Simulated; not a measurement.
**Charge state 0 of Fe_B in BP (F-43m)**

One charge state (0) of a substitutional impurity in BP (F-43m), run in a cell of 54 host atoms with 1 B taken out and 1 Fe put in.

Main program and level: unnamed code; plane-wave PAW DFT, r2SCAN; relaxation and single points of a defect supercell.

## (1) Starting point

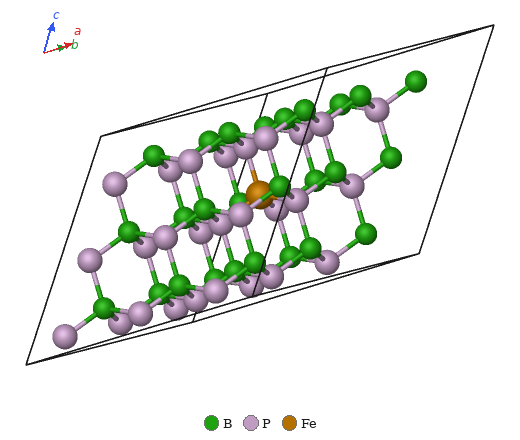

The cell as given, slightly off an axis (boron green, phosphorus pink, iron orange).

The cell holds 54 atoms: 26 B, 27 P and 1 Fe. Cell: a = 9.623 Å, b = 9.623 Å, c = 9.623 Å, α = 60.0°, β = 60.0°, γ = 60.0°. It derives from BP (space group F-43m). Nearest the centre at fractional (0.667, 0.333, 0.667): Fe47 at 0.00 Å, P22 at 1.96 Å, P40 at 1.96 Å, P24 at 1.96 Å, P28 at 1.96 Å, B41 at 3.21 Å, B35 at 3.21 Å, B29 at 3.21 Å.

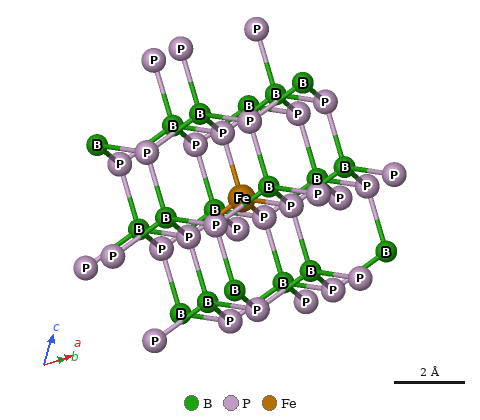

The atoms within 5 Å of the centre.

Known beforehand: the electronic dielectric constant, 9.31, and the static one, 9.42, computed on the host (DFPT, PBEsol, on the r2SCAN cell), and a cell off the functional's own equilibrium shifts the ionic part.

The cell's shortest repeat is 9.6 Å.

The run is spin-polarised, with the moment locked to 5 μB.

## (2) Relaxing the atoms, r2SCAN

Random displacements of about 0.05 Å break the site symmetry at the start, so that the relaxation can reach a distorted minimum if there is one. Forces are taken on a 2×2×2 shifted mesh. The moment is locked at 5 μB to get this spin state; other moments, where tried, are runs of their own.

q0_M5.relax/input.yaml

```yaml
crystal:
  lattice:
    - [0.0, 6.80455623, 6.80455623]
    - [6.80455623, 0.0, 6.80455623]
    - [6.80455623, 6.80455623, 0.0]
  atoms:
    - { symbol: B, position: [0.0, 0.0, 0.0] }
    - { symbol: P, position: [0.25, 0.25, 0.25] }
    - { symbol: B, position: [0.0, 0.0, 0.33333333] }
    - { symbol: P, position: [0.25, 0.25, 0.58333333] }
    - { symbol: B, position: [0.0, 0.0, 0.66666667] }
    - { symbol: P, position: [0.25, 0.25, 0.91666667] }
    - { symbol: B, position: [0.0, 0.33333333, 0.0] }
    - { symbol: P, position: [0.25, 0.58333333, 0.25] }
    - { symbol: B, position: [0.0, 0.33333333, 0.33333333] }
    - { symbol: P, position: [0.25, 0.58333333, 0.58333333] }
    - { symbol: B, position: [0.0, 0.33333333, 0.66666667] }
    - { symbol: P, position: [0.25, 0.58333333, 0.91666667] }
    - { symbol: B, position: [0.0, 0.66666667, 0.0] }
    - { symbol: P, position: [0.25, 0.91666667, 0.25] }
    - { symbol: B, position: [0.0, 0.66666667, 0.33333333] }
    - { symbol: P, position: [0.25, 0.91666667, 0.58333333] }
    - { symbol: B, position: [0.0, 0.66666667, 0.66666667] }
    - { symbol: P, position: [0.25, 0.91666667, 0.91666667] }
    - { symbol: B, position: [0.33333333, 0.0, 0.0] }
    - { symbol: P, position: [0.58333333, 0.25, 0.25] }
    - { symbol: B, position: [0.33333333, 0.0, 0.33333333] }
    - { symbol: P, position: [0.58333333, 0.25, 0.58333333] }
    - { symbol: B, position: [0.33333333, 0.0, 0.66666667] }
    - { symbol: P, position: [0.58333333, 0.25, 0.91666667] }
    - { symbol: B, position: [0.33333333, 0.33333333, 0.0] }
    - { symbol: P, position: [0.58333333, 0.58333333, 0.25] }
    - { symbol: B, position: [0.33333333, 0.33333333, 0.33333333] }
    - { symbol: P, position: [0.58333333, 0.58333333, 0.58333333] }
    - { symbol: B, position: [0.33333333, 0.33333333, 0.66666667] }
    - { symbol: P, position: [0.58333333, 0.58333333, 0.91666667] }
    - { symbol: B, position: [0.33333333, 0.66666667, 0.0] }
    - { symbol: P, position: [0.58333333, 0.91666667, 0.25] }
    - { symbol: B, position: [0.33333333, 0.66666667, 0.33333333] }
    - { symbol: P, position: [0.58333333, 0.91666667, 0.58333333] }
    - { symbol: B, position: [0.33333333, 0.66666667, 0.66666667] }
    - { symbol: P, position: [0.58333333, 0.91666667, 0.91666667] }
    - { symbol: B, position: [0.66666667, 0.0, 0.0] }
    - { symbol: P, position: [0.91666667, 0.25, 0.25] }
    - { symbol: B, position: [0.66666667, 0.0, 0.33333333] }
    - { symbol: P, position: [0.91666667, 0.25, 0.58333333] }
    - { symbol: B, position: [0.66666667, 0.0, 0.66666667] }
    - { symbol: P, position: [0.91666667, 0.25, 0.91666667] }
    - { symbol: B, position: [0.66666667, 0.33333333, 0.0] }
    - { symbol: P, position: [0.91666667, 0.58333333, 0.25] }
    - { symbol: B, position: [0.66666667, 0.33333333, 0.33333333] }
    - { symbol: P, position: [0.91666667, 0.58333333, 0.58333333] }
    - { symbol: Fe, position: [0.66666667, 0.33333333, 0.66666667], spin: 5.0 }
    - { symbol: P, position: [0.91666667, 0.58333333, 0.91666667] }
    - { symbol: B, position: [0.66666667, 0.66666667, 0.0] }
    - { symbol: P, position: [0.91666667, 0.91666667, 0.25] }
    - { symbol: B, position: [0.66666667, 0.66666667, 0.33333333] }
    - { symbol: P, position: [0.91666667, 0.91666667, 0.58333333] }
    - { symbol: B, position: [0.66666667, 0.66666667, 0.66666667] }
    - { symbol: P, position: [0.91666667, 0.91666667, 0.91666667] }
  host:
    repeats: [3, 3, 3]
    atoms:
      - { symbol: B, position: [0.0, 0.0, 0.0] }
      - { symbol: P, position: [0.75, 0.75, 0.75] }
basis:
  ecutwfc: 500
  xc_grid: 2
hamiltonian:
  xc: r2scan
  pseudopotentials: { kind: paw, paw: { folder: soft_1 } }
kpoints:
  mp_grid: { grid: [2, 2, 2], shift: [0.5, 0.5, 0.5] }
magnetization:
  spin_polarized: true
  initial_magnetization: 5
  spin_locking: { lock_magnetization: hard }
scf:
  occupations: { method: fixed }
  max_iter: 100
output:
  forces: true
  charged_corrections:
    epsilon: 9.31
    static_epsilon: 9.42
    defect_position: [0.666667, 0.333333, 0.666667]
relax:
  f_tol: 0.02
  max_steps: 80
  random_displacement: { amplitude: 0.05, seed: 8531 }
checkpoint:
  write: "../q0_M5.relax.run"
  compress: false
  write_wavefunctions: true
  write_every: 100000
```

The run is started by

```bash
dft run input.yaml --threads 4 --pin off --max-ram 7536MiB --backend cpu --events-out ev --progress --plain --runs-dir out
```

Numbers of over 12 decimals in the logs are rounded to 6 here.

The program printed:

```text
[... repeated set-up lines and file paths are left out, and long positions are rounded to six places ...]
Warning: This run holds its total moment fixed (magnetization.spin_locking.lock_magnetization: hard) and mixes its density by anderson or broyden (scf.mixing.algorithm, typed or taken by auto). [...]
Engine: dft, aarch64-unknown-linux-gnu
Pseudopotentials: kind: paw
Pseudopotential: B, paw, valence charge 3, recommended cutoff 500 eV (meta_gga), soft_1/B.paw
Pseudopotential: P, paw, valence charge 5, recommended cutoff 500 eV (meta_gga), soft_1/P.paw
Pseudopotential: Fe, paw, valence charge 16, recommended cutoff 500 eV (meta_gga), soft_1/Fe.paw
Functional definition: r2SCAN
  parameter k0 = 0.174
  parameter k1 = 0.065
  parameter a1 = 4.9479
  exchange = r2scan_x(k0 = k0, k1 = k1, a1 = a1)
  correlation = r2scan_c
Crystal: 54 atoms, lattice volume = 630.129 Å³
Basis set: ecut = 500 eV, 16049 PW (Γ), exchange–correlation on 144×144×144 points (8 copies of the dense FFT grid, shifted against one another)
Bands: 171, of which v1, the nominal top of the filled ones, is band 115 counted from 1 (114 counted from 0)
Symmetry: 1 space group operations
k-points: 4 of 8 (time reversal used)
Non-local potential: B, projectors of the file, l = 0: 2, l = 1: 2, l = 2: 1
Non-local potential: P, projectors of the file, l = 0: 2, l = 1: 2, l = 2: 1
Non-local potential: Fe, projectors of the file, l = 0: 3, l = 1: 2, l = 2: 3, l = 3: 1
PAW form: soft (Blöchl's): semilocal exchange-correlation on the pseudo side does not see the compensation charge
PAW frozen core: B, regenerated for the run's functional (the file was generated under x = pbe(κ = 0.804, μ = 0.219515), c = pbe(β = 0.066725))
PAW frozen core: P, regenerated for the run's functional (the file was generated under x = pbe(κ = 0.804, μ = 0.219515), c = pbe(β = 0.066725))
PAW frozen core: Fe, regenerated for the run's functional (the file was generated under x = pbe(κ = 0.804, μ = 0.219515), c = pbe(β = 0.066725))
PAW one-centre angular grid: B, 302 points (default); XC on 223 of its mesh's 2233 points in the sphere
PAW one-centre angular grid: P, 302 points (default); XC on 160 Gauss nodes
PAW one-centre angular grid: Fe, 590 points (default); XC on 160 Gauss nodes
Initial density: superposition of atomic densities (chi_scale 0.1, normalization cell)
Starting moments: Σ|m| = 5 μB on 1 of 54 sites
Initial wavefunctions: pseudopotential atomic-orbital guess
Functional: x = r2scan, c = r2scan; τ floored in thin density (d = 2e-4 eV/Å³)
SCF iter   1: F=—  HF=-29079.097876 eV  |F-HF|=—  |Δ(HF+E_count)|=         —  Δρ=5.81e-2 (↑5.05e-2 ↓5.81e-2)  dr2=4.95e1  dr2_τ=1.53e0  dr2_m=6.81e0  M=5.000 μB ∫|m|=5.008 μB  β_m=1.20  ethr=3.10e-3  ⟨swp⟩=5.8  Hψ=5063  notcnv=0  defer=396
preconditioner: auto → Resta (q_TF=auto, 2.305 Å⁻¹)  ε∞=4.7  [insulator: Δε(μ)=0.001 eV  Ē_g=11.469 eV  n_scr=136 (ndim 8)  ℏωp=22.0 eV  f_vac=0.000  ε∞_Penn≈4.7]
spin=Collinear: Resta preconditioning applied to the charge; magnetization (m = ρ↑ − ρ↓) channel mixes plain (no charge-response kernel on spin).
SCF iter   2: F=—  HF=-29073.647758 eV  |F-HF|=—  |Δ(HF+E_count)|=    5.45e0  Δρ=3.63e-2 (↑2.94e-2 ↓3.63e-2)  dr2=2.35e1  dr2_τ=7.60e-2  dr2_m=7.42e-1  M=5.000 μB ∫|m|=5.163 μB  β_m=1.20  ethr=3.10e-3  ⟨swp⟩=2.5  Hψ=2406  notcnv=0  defer=424  κ⁻¹=1.0e0(r=1)
SCF iter   3: F=—  HF=-29073.077733 eV  |F-HF|=—  |Δ(HF+E_count)|=   5.70e-1  Δρ=3.21e-2 (↑2.07e-2 ↓3.21e-2)  dr2=1.60e1  dr2_τ=5.31e-2  dr2_m=1.12e0  M=5.000 μB ∫|m|=5.066 μB  β_m=1.20  ethr=3.10e-3  ⟨swp⟩=2.9  Hψ=2126  notcnv=0  defer=422  κ⁻¹=2.2e-1(r=2)
SCF iter   4: F=—  HF=-29071.774538 eV  |F-HF|=—  |Δ(HF+E_count)|=    1.30e0  Δρ=1.29e-2 (↑9.80e-3 ↓1.29e-2)  dr2=2.98e0  dr2_τ=1.61e-2  dr2_m=4.24e-2  M=5.000 μB ∫|m|=5.152 μB  β_m=1.20  ethr=3.10e-3  ⟨swp⟩=3.1  Hψ=2123  notcnv=0  defer=421  κ⁻¹=5.2e-2(r=3)
SCF iter   5: F=—  HF=-29071.723362 eV  |F-HF|=—  |Δ(HF+E_count)|=   5.12e-2  Δρ=4.92e-3 (↑4.65e-3 ↓4.92e-3)  dr2=6.30e-1  dr2_τ=1.67e-3  dr2_m=3.00e-3  M=5.000 μB ∫|m|=5.081 μB  β_m=1.20  ethr=1.30e-3  ⟨swp⟩=2.5  Hψ=2129  notcnv=0  defer=433  κ⁻¹=2.8e-3(r=4)
SCF iter   6: F=—  HF=-29071.768530 eV  |F-HF|=—  |Δ(HF+E_count)|=   4.52e-2  Δρ=1.93e-3 (↑1.93e-3 ↓1.56e-3)  dr2=5.56e-2  dr2_τ=4.37e-4  dr2_m=4.51e-3  M=5.000 μB ∫|m|=5.080 μB  β_m=1.20  ethr=2.75e-4  ⟨swp⟩=2.9  Hψ=1903  notcnv=0  defer=436  κ⁻¹=1.1e-3(r=5)
SCF iter   7: F=—  HF=-29071.788178 eV  |F-HF|=—  |Δ(HF+E_count)|=   1.96e-2  Δρ=7.90e-4 (↑7.90e-4 ↓7.38e-4)  dr2=8.14e-3  dr2_τ=2.26e-4  dr2_m=9.81e-5  M=5.000 μB ∫|m|=5.082 μB  β_m=1.20  ethr=2.43e-5  ⟨swp⟩=2.5  Hψ=1905  notcnv=0  defer=436  κ⁻¹=8.1e-5(r=6)
SCF iter   8: F=—  HF=-29071.792115 eV  |F-HF|=—  |Δ(HF+E_count)|=   3.94e-3  Δρ=5.42e-4 (↑4.54e-4 ↓5.42e-4)  dr2=3.33e-3  dr2_τ=7.94e-5  dr2_m=9.68e-5  M=5.000 μB ∫|m|=5.086 μB  β_m=1.20  ethr=3.55e-6  ⟨swp⟩=2.2  Hψ=2302  notcnv=0  defer=436  κ⁻¹=1.9e-5(r=7)
SCF iter   9: F=—  HF=-29071.794264 eV  |F-HF|=—  |Δ(HF+E_count)|=   2.15e-3  Δρ=1.69e-4 (↑1.69e-4 ↓1.57e-4)  dr2=3.05e-4  dr2_τ=6.35e-6  dr2_m=2.84e-5  M=5.000 μB ∫|m|=5.087 μB  β_m=1.20  ethr=1.45e-6  ⟨swp⟩=2.0  Hψ=1897  notcnv=0  defer=436  κ⁻¹=2.9e-6(r=8)
SCF iter  10: F=—  HF=-29071.794544 eV  |F-HF|=—  |Δ(HF+E_count)|=   2.80e-4  Δρ=6.53e-5 (↑6.53e-5 ↓6.45e-5)  dr2=6.60e-5  dr2_τ=4.76e-7  dr2_m=1.35e-6  M=5.000 μB ∫|m|=5.086 μB  β_m=1.20  ethr=1.33e-7  ⟨swp⟩=2.4  Hψ=1896  notcnv=0  defer=436  κ⁻¹=1.6e-6(r=8)
SCF iter  11: F=—  HF=-29071.794583 eV  |F-HF|=—  |Δ(HF+E_count)|=   3.86e-5  Δρ=3.28e-5 (↑2.94e-5 ↓3.28e-5)  dr2=1.58e-5  dr2_τ=1.76e-7  dr2_m=1.13e-7  M=5.000 μB ∫|m|=5.086 μB  β_m=1.20  ethr=2.88e-8  ⟨swp⟩=2.0  Hψ=1885  notcnv=0  defer=436  κ⁻¹=4.5e-7(r=8)
SCF iter  12: F=-29071.794590 eV  HF=-29071.794590 eV  |F-HF|=2.88e-7  |Δ(HF+E_count)|=   7.22e-6  Δρ=2.99e-5 (↑1.49e-5 ↓2.99e-5)  dr2=6.65e-6  dr2_τ=1.06e-7  dr2_m=1.17e-6  M=5.000 μB ∫|m|=5.086 μB  ethr=4.37e-9  ⟨swp⟩=4.6  Hψ=3661  notcnv=0
SCF 1 converged in 12 iterations: F = -29071.794590 eV  dr2 = 6.65e-6
  greatest PAW one-centre occupation: 1.002 electrons in one spin orbital (limit 2), on the Fe atom at site 46 (counted from 0), in its partial waves of l = 1
relax step   1: F+E_penalty+E_count = -29071.79458975 eV  Δ(F+E_penalty+E_count) = +0.000e0 eV  max|allowed force component| = 4.256e0 eV/Å  Δτ_max = 0.0000 Å  (12 SCF iters, dr2 threshold 1.00e-5 eV, accepted)
[... the SCF cycles and remarks between the steps are left out from here to the last step ...]
relax step   2: F+E_penalty+E_count = -29075.29642613 eV  Δ(F+E_penalty+E_count) = -3.502e0 eV  max|allowed force component| = 1.346e0 eV/Å  Δτ_max = 0.1798 Å  (8 SCF iters, dr2 threshold 1.00e-4 eV, accepted)
relax step   3: F+E_penalty+E_count = -29075.81046353 eV  Δ(F+E_penalty+E_count) = -5.140e-1 eV  max|allowed force component| = 1.510e-1 eV/Å  Δτ_max = 0.0752 Å  (7 SCF iters, dr2 threshold 1.00e-4 eV, accepted)
relax step   4: F+E_penalty+E_count = -29075.81507948 eV  Δ(F+E_penalty+E_count) = -4.616e-3 eV  max|allowed force component| = 1.713e-2 eV/Å  Δτ_max = 0.0081 Å  (6 SCF iters, dr2 threshold 1.43e-6 eV, accepted)
iter 1 solved again at ethr=3.65e-10 eV; its pass at ethr=3.10e-3 eV (dr2=8.35e-7 eV) is discarded
SCF iter   1: F=—  HF=-29075.815079 eV  |F-HF|=—  |Δ(HF+E_count)|=         —  Δρ=6.97e-6 (↑6.62e-6 ↓6.97e-6)  dr2=8.34e-7  dr2_τ=6.39e-9  dr2_m=3.66e-8  M=5.000 μB ∫|m|=5.063 μB  β_m=1.20  ethr=3.65e-10  ⟨swp⟩=1.0  Hψ=3208  notcnv=0  defer=435
SCF iter   2: F=—  HF=-29075.815080 eV  |F-HF|=—  |Δ(HF+E_count)|=   2.19e-7  Δρ=4.86e-6 (↑4.44e-6 ↓4.86e-6)  dr2=4.24e-7  dr2_τ=1.85e-9  dr2_m=8.30e-9  M=5.000 μB ∫|m|=5.063 μB  β_m=1.20  ethr=3.64e-10  ⟨swp⟩=2.0  Hψ=1639  notcnv=0  defer=435  κ⁻¹=1.0e0(r=1)
SCF iter   3: F=—  HF=-29075.815080 eV  |F-HF|=—  |Δ(HF+E_count)|=   8.25e-8  Δρ=3.65e-6 (↑3.36e-6 ↓3.65e-6)  dr2=2.34e-7  dr2_τ=1.12e-9  dr2_m=1.76e-9  M=5.000 μB ∫|m|=5.063 μB  β_m=1.20  ethr=1.85e-10  ⟨swp⟩=1.8  Hψ=1158  notcnv=0  defer=435  κ⁻¹=1.8e-1(r=2)
SCF iter   4: F=-29075.815080 eV  HF=-29075.815080 eV  |F-HF|=1.11e-8  |Δ(HF+E_count)|=   1.33e-7  Δρ=1.01e-6 (↑9.78e-7 ↓1.01e-6)  dr2=1.84e-8  dr2_τ=1.54e-10  dr2_m=1.17e-9  M=5.000 μB ∫|m|=5.063 μB  ethr=4.37e-11  ⟨swp⟩=3.0  Hψ=4198  notcnv=0
SCF 5 converged in 4 iterations: F = -29075.815080 eV  dr2 = 1.84e-8
relax step   5: F+E_penalty+E_count = -29075.81507976 eV  Δ(F+E_penalty+E_count) = -2.786e-7 eV  max|allowed force component| = 1.713e-2 eV/Å  Δτ_max = 0.0000 Å  (4 SCF iters, accepted)
NSCF: frozen V_eff on 4 k-points
the band table was solved once a step of the walk had ended and its energy, with any forces and stress, was formed, with the checks that follow a solve (8134 applications of the Hamiltonian). They found nothing against the state; [...]
iter 1 solved again at ethr=8.04e-12 eV; its pass at ethr=3.10e-3 eV (dr2=1.84e-8 eV) is discarded
SCF iter   1: F=—  HF=-29075.815080 eV  |F-HF|=—  |Δ(HF+E_count)|=         —  Δρ=1.01e-6 (↑9.77e-7 ↓1.01e-6)  dr2=1.84e-8  dr2_τ=1.54e-10  dr2_m=1.16e-9  M=5.000 μB ∫|m|=5.063 μB  β_m=1.20  ethr=8.04e-12  ⟨swp⟩=1.0  Hψ=3808  notcnv=0
SCF iter   2: F=-29075.815080 eV  HF=-29075.815080 eV  |F-HF|=6.18e-9  |Δ(HF+E_count)|=   8.43e-9  Δρ=7.27e-7 (↑6.87e-7 ↓7.27e-7)  dr2=1.13e-8  dr2_τ=6.11e-11  dr2_m=1.08e-10  M=5.000 μB ∫|m|=5.063 μB  ethr=8.04e-12  ⟨swp⟩=3.5  Hψ=3014  notcnv=0
SCF 6 converged in 2 iterations: F = -29075.815080 eV  dr2 = 1.13e-8
NSCF: frozen V_eff on 4 k-points
the band table was solved once a step of the walk had ended and its energy, with any forces and stress, was formed, with the checks that follow a solve (5018 applications of the Hamiltonian). They found nothing against the state; [...]
SCF converged after 2 iterations
Stability not checked: this state was not tested for a lower state beside it, because the mixer in use, unlike msr1, does not test its closes by its own steps (another_mixer; see scf.mixing.algorithm and scf.lower_state_search)
Magnetization: 5.0000 μB (117.0000 up, 112.0000 down)
Absolute magnetization: 5.0633 μB (∫|ρ↑−ρ↓|, with the PAW one-centre terms)
Spin contamination: 0.0323 ħ² per cell (⟨S²⟩ above its minimum at these occupations)
Per-site moments (μB) at R_I (Å): [(0.000246547, 0.809371), (0.019072, 0.797596), (0.000175683, 0.809441), [... 51 left out ...]
Free energy (F): -29075.815080 eV
Harris-Foulkes:  -29075.815080 eV  (|F-HF|=6.18e-9)
Internal energy: -29075.815080 eV  (E = F + TS)
E sigma→0 (E₀):  -29075.815080 eV
Fermi energy:    10.091033 (↑ 10.108723, ↓ 9.026397) eV
--- Per-component energies (eV) ---
  E_band       = 162.350844
  E_kinetic    = 3557.841442
  E_local      = -5561.911518  (includes V_loc(G=0)·N_el)
  E_nonlocal   = 1339.303550
  E_hartree    = 2186.979330
  E_xc         = -2820.414827
  E_vxc        = -3066.556979  (∫ρ·V_xc dr)
  E_paw        = -18748.858906  (= ΣΔE_a)
  E_vpaw       = -623.455261  (= ΣTr[D̂ρ^β])
  E_aug_tail   = -0.001139  (compensation charges beyond the density's cutoff)
  E_vtau       = 143.172158  (kinetic-family band-sum trace: ∫τ·v_τ [+ j·A + Jᵃ·Aᵃ] dr)
  E_ewald      = -9025.531300
  E_core_change = -3.221712  (= ΣΔE_core)
  E_smearing   = -0.000000  (= −TS)
  E_closure    = 0.000000  (closes the sum)
  Σ components = -29075.815080   (vs F -29075.815080, Δ=0.00e0)
--- Forces (eV/Å), atoms counted from 1 ---
  atom   1  B      0.00291975     0.00396551    -0.00192068
  atom   2  P      0.00485291     0.01714713    -0.00060052
  [... 19 atoms left out ...]
  atom  22  P      0.00513851     0.00371817     0.00107270
  [... 1 atom left out ...]
  atom  24  P     -0.00591188     0.00022881     0.00073759
  atom  25  B     -0.00046437     0.01081911    -0.00391640
  [... 2 atoms left out ...]
  atom  28  P      0.00107573     0.00797774     0.00375937
  atom  29  B     -0.00737205     0.00279689     0.00133666
  [... 5 atoms left out ...]
  atom  35  B     -0.00324242    -0.00381618    -0.00289040
  [... 4 atoms left out ...]
  atom  40  P     -0.00184085    -0.00359077    -0.01317922
  atom  41  B     -0.00028375     0.00732677    -0.00004642
  [... 3 atoms left out ...]
  atom  45  B     -0.00124913     0.00109194    -0.00238038
  [... 1 atom left out ...]
  atom  47  Fe    -0.00889369     0.00214313     0.00309919
  [... 7 atoms left out ...]
  max |Σ_I F_I| component: 2.12e-3 eV/Å
--- Band table (eV; the first three rows and the last of 8) ---
  k-point 0 ↑: bands = ["-83.6660", "-48.3810", "-48.3797", "-48.3624", [... 163 left out ...] "15.7938", "16.0454", "16.0458", "16.0755"]
  k-point 1 ↑: bands = ["-83.6660", "-48.3810", "-48.3797", "-48.3624", [... 163 left out ...] "15.8420", "16.0329", "16.0638", "16.0862"]
  [... further k-points left out ...]
--- Relaxed structure (5 steps of the walk, 5 accepted, 0 SCFs on fresh bases) ---
  F+E_penalty+E_count = -29075.81507976 eV   max|allowed force component| = 1.713e-2 eV/Å
  atoms:
    - { symbol: B, position: [0.000163, -0.000357, -0.000217] }
    - { symbol: P, position: [0.249394, 0.250332, 0.249053] }
    [... 19 atoms left out ...]
    - { symbol: P, position: [0.574467, 0.240714, 0.574052] }
    [... 1 atom left out ...]
    - { symbol: P, position: [0.574833, 0.241183, 0.942159] }
    - { symbol: B, position: [0.329811, 0.333275, 0.002971] }
    [... 2 atoms left out ...]
    - { symbol: P, position: [0.574875, 0.608671, 0.574526] }
    - { symbol: B, position: [0.329786, 0.333163, 0.666477] }
    [... 5 atoms left out ...]
    - { symbol: B, position: [0.329872, 0.669739, 0.666519] }
    [... 4 atoms left out ...]
    - { symbol: P, position: [0.942365, 0.241322, 0.574527] }
    - { symbol: B, position: [0.666764, -0.003937, 0.666436] }
    [... 3 atoms left out ...]
    - { symbol: B, position: [0.666823, 0.333142, 0.329406] }
    [... 1 atom left out ...]
    - { symbol: Fe, position: [0.666183, 0.332567, 0.666078] }
    [... 7 atoms left out ...]
```

Wall time 9.9 min (4 threads of Arm Neoverse N1, shared host); peak memory 3.7 GiB.

(Part 1 of 2 ends here.)

[Logs are printed without paths, hosts, clocks, repeated set-up lines and the standing remarks that a program may print on its own settings, such as how far it seeks lower states.]

[Hosts, paths, dates, database ids (printed as entryN), source tags and the programs' standing remarks are cut or masked in the printed files.]

[A defect's name tells the site on which it was built; relaxed atoms can leave that site.]

[For some hosts the program warned that the k-mesh of the response run may be too coarse for force constants and the static dielectric constant; such warnings are not shown here.]
